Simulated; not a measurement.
# ZrS₂: 6 runs along one coordinate

System: ZrS₂ (3 atoms in the cell).
Method: DFT PBEsol, scalar-relativistic, plane waves, PAW, PAW set soft_1, no spin polarisation.

The 6 runs differ only in the geometry, by a strain of the cell at fixed fractional positions. Against run 3, the strain is εzz = η. The structure derives from an entry of the Crystallography Open Database.

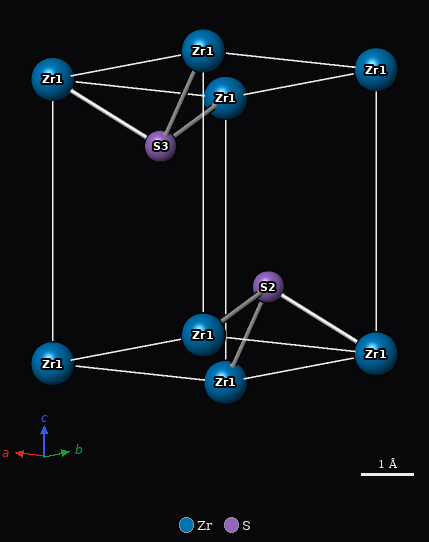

Figure 1. The structure of run 3 (ball-and-stick view of the cell of the calculation, seen at an oblique angle; atoms are numbered from 1 in the order of the input).

**Input of run 3**
```yaml
crystal:
  lattice:
    - [3.6282246054, 0.0, 0.0]
    - [-1.8141123027, 3.1421346789, 0.0]
    - [0.0, 0.0, 5.6701016777]
  atoms:
    - { symbol: Zr, position: [0.0, 0.0, 0.0] }
    - { symbol: S, position: [0.3333333333, 0.6666666667, 0.2468067758] }
    - { symbol: S, position: [0.6666666667, 0.3333333333, 0.7531932242] }
basis:
  ecutwfc: 420
kpoints:
  mp_grid: { grid: [9, 9, 6] }
hamiltonian:
  xc: pbesol
  pseudopotentials: { kind: paw, paw: { folder: soft_1 } }
scf:
  occupations: { method: gaussian, width: 0.05 }
output:
  forces: true
  stress: true
  eigenvalues: true
```

Command:
```bash
dft run input.yaml --threads 1 --pin off --max-ram 2048MiB --backend cpu --events-out ev --progress --plain --runs-dir out
```

Run 5 differs from it as follows:
```diff
-    - [0.0, 0.0, 5.6701016777]
+    - [0.0, 0.0, 6.3175751382]
```

**Results, with one run withheld**

```tsv
run	strain parameter η (%)	free energy per atom, from the lowest run given (meV)	pressure (GPa)	gap on the mesh (eV)
1	−7.6093	105.48	12.39	0.76
2	−3.7994	38.81	7.57	0.77
3	0.0000	0.82	3.48	0.79
4	7.6196	0.00	−2.94	0.73
5	11.4191	?	?	?
6	15.2289	85.68	−7.55	0.44
```

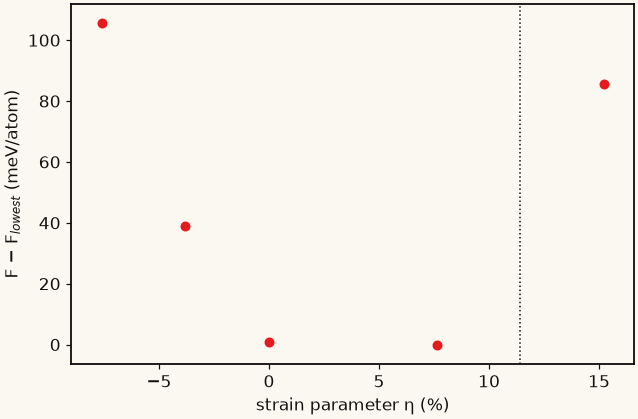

Figure 2. Free energy per atom of the runs given; the dotted line marks run 5.

Fit the runs given and predict run 5.

A cubic polynomial in the coordinate, fitted to the 5 runs given, misses them by at most 0.10 meV per atom. With x = η − 2.2880, it reads F = −9.6279 − 2.5401 x + 0.85192 x² − 0.0066885 x³ (meV per atom). At run 5 it gives 33.12 meV per atom, and the run itself gives 32.89. The fit has its minimum at η = 3.8059 %. The gap on the mesh lies between 0.44 eV (run 6) and 0.79 eV (run 3); run 5 has 0.59 eV. These are gaps of this functional on this mesh, which can miss the band edges; they aren't the measured gap.

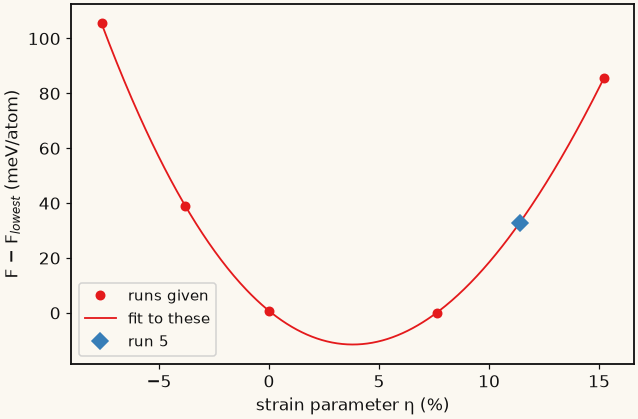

Figure 3. The fit and the withheld run.

**Output, shortened to warnings, some set-up lines, iterations and results (run 5)**
```
Warning: [file] the record states the generating functional pbe (its physics header spells it `PBE`), which answers neither for hamiltonian.xc's functional nor for the pbesol family's — results may be inconsistent (PPs are generated against a specific XC)
Warning: [file] the record states the generating functional pbe (its physics header spells it `PBE`), which answers neither for hamiltonian.xc's functional nor for the pbesol family's — results may be inconsistent (PPs are generated against a specific XC)
Basis set: ecut = 420 eV, 1377 PW (Γ), exchange–correlation on 50×50×90 points (8 copies of the dense FFT grid, shifted against one another)
Symmetry: 12 space group operations
k-points: 62 of 486
Initial density: superposition of atomic densities (chi_scale 0.1, normalization cell, long waves kept (reshape's long-wave potential 0.10 eV rms))
[...]
SCF iter   1: F=—  HF=-5904.511359 eV  |F-HF|=—  |Δ(HF+E_count)|=         —  Δρ=5.20e-2  dr2=7.83e0  ethr=3.10e-3  ⟨swp⟩=6.4  Hψ=6093  notcnv=0
SCF iter   2: F=—  HF=-5903.351291 eV  |F-HF|=—  |Δ(HF+E_count)|=    1.16e0  Δρ=2.33e-2  dr2=1.66e0  ethr=3.10e-3  ⟨swp⟩=3.0  Hψ=2121  notcnv=0
SCF iter   3: F=—  HF=-5903.042688 eV  |F-HF|=—  |Δ(HF+E_count)|=   3.09e-1  Δρ=4.97e-3  dr2=3.13e-2  ethr=3.10e-3  ⟨swp⟩=2.9  Hψ=1722  notcnv=0
SCF iter   4: F=—  HF=-5903.042273 eV  |F-HF|=—  |Δ(HF+E_count)|=   4.15e-4  Δρ=1.35e-3  dr2=2.84e-3  ethr=1.30e-4  ⟨swp⟩=2.2  Hψ=1963  notcnv=0  defer=1
SCF iter   5: F=—  HF=-5903.043155 eV  |F-HF|=—  |Δ(HF+E_count)|=   8.82e-4  Δρ=5.25e-4  dr2=3.65e-4  ethr=1.18e-5  ⟨swp⟩=2.1  Hψ=1439  notcnv=0
SCF iter   6: F=—  HF=-5903.043529 eV  |F-HF|=—  |Δ(HF+E_count)|=   3.74e-4  Δρ=1.04e-4  dr2=1.05e-5  ethr=1.52e-6  ⟨swp⟩=2.0  Hψ=1488  notcnv=0
SCF iter   7: F=—  HF=-5903.043546 eV  |F-HF|=—  |Δ(HF+E_count)|=   1.71e-5  Δρ=2.29e-5  dr2=4.97e-7  ethr=4.37e-8  ⟨swp⟩=2.1  Hψ=1482  notcnv=0
SCF iter   8: F=-5903.043547 eV  HF=-5903.043547 eV  |F-HF|=2.88e-8  |Δ(HF+E_count)|=   9.66e-7  Δρ=4.71e-6  dr2=2.15e-8  ethr=4.17e-10  ⟨swp⟩=8.2  Hψ=5554  notcnv=0
SCF 1 converged in 8 iterations: F = -5903.043547 eV  dr2 = 2.15e-8
SCF converged after 8 iterations
Free energy (F): -5903.043547 eV
Harris-Foulkes:  -5903.043547 eV  (|F-HF|=2.88e-8)
Internal energy: -5903.043547 eV  (E = F + TS)
E sigma→0 (E₀):  -5903.043547 eV
Fermi energy:    6.617012 eV
--- Per-component energies (eV) ---
  E_band       = -182.437649
  E_kinetic    = 522.544468
  E_local      = -1379.321382  (includes V_loc(G=0)·N_el)
  E_nonlocal   = 143.390246
  E_hartree    = 495.442283
  E_xc         = -328.596430
  E_vxc        = -346.028224  (∫ρ·V_xc dr)
  E_paw        = -4093.634884  (= ΣΔE_a)
  E_vpaw       = -113.906723  (= ΣTr[D̂ρ^β])
  E_aug_tail   = -0.000023  (compensation charges beyond the density's cutoff)
  E_ewald      = -1263.157445
  E_core_change = 0.289620  (= ΣΔE_core)
  E_smearing   = -0.000000  (= −TS)
  E_closure    = -0.000000  (closes the sum)
  Σ components = -5903.043547   (vs F -5903.043547, Δ=0.00e0)
--- Forces (eV/Å), atoms counted from 1 ---
  atom   1  Zr    -0.00000000     0.00000000     0.00000000
  atom   2  S      0.00000000     0.00000000    -1.12416589
  atom   3  S     -0.00000000    -0.00000000     1.12416589
  max |Σ_I F_I| component: 2.22e-16 eV/Å
--- Stress (GPa, compression-positive) ---
       -3.944569       0.000000      -0.000000
       -0.000000      -3.944569      -0.000000
       -0.000000      -0.000000      -8.423208
  P = ⅓ Tr σ = -5.4374 GPa (-54.374 kbar)
```

Warnings of the run: the PAW datasets were made with another functional.

Cost: 6 timed runs behind this (PBEsol single point; inputs of 3 atoms) took 6.5 to 9.7 s of wall time each (median 7.7 s), on one thread of Arm Neoverse N1. The hosts were shared, so the times are rough. The program was a development build.
